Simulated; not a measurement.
# Na interstitial in ZnO: how the atoms around it move

A Na interstitial in ZnO, a crystal with space group P6₃mc: charge state +1, in a supercell of 73 atoms. The atoms were relaxed with r²SCAN.

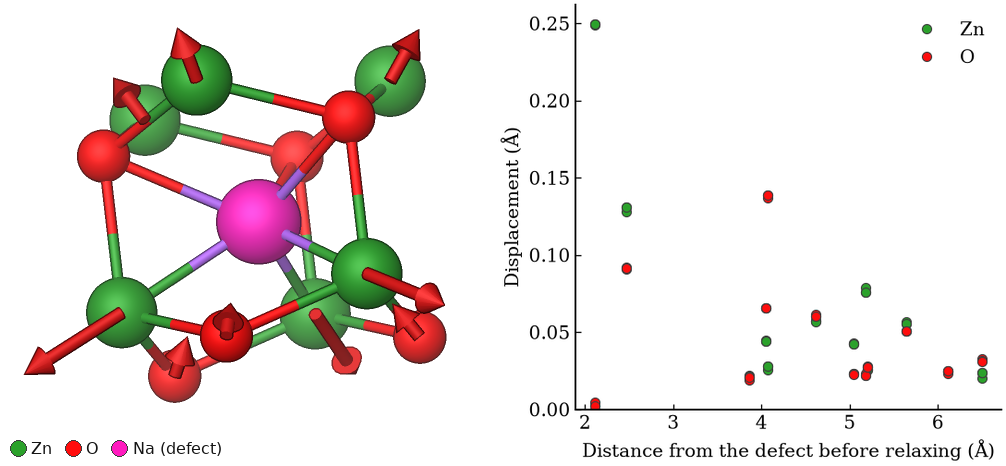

Left: the surroundings of the defect before relaxing, with arrows 6 times as long as the displacements. Right: how far each other atom moves.

The nearest neighbours of the Na atom are three O and three Zn. Their distance from it grows from 2.11 to 2.24 Å on average. They don't all do so alike: afterwards they lie between 2.14 and 2.34 Å away. Three O from farther out come as near as that, 2.35 Å away. The largest displacement of another atom is 0.25 Å; beyond 4.9 Å, half the shortest distance between a defect and its periodic image, no atom moves by more than 0.08 Å.

Run time: 1.9 min on 8 threads of Arm Neoverse V2, shared host (relaxation of atoms, r2SCAN, NaZn36O36, 73 atoms, charge +1, k-mesh 1×1×1, cutoff 500 eV).
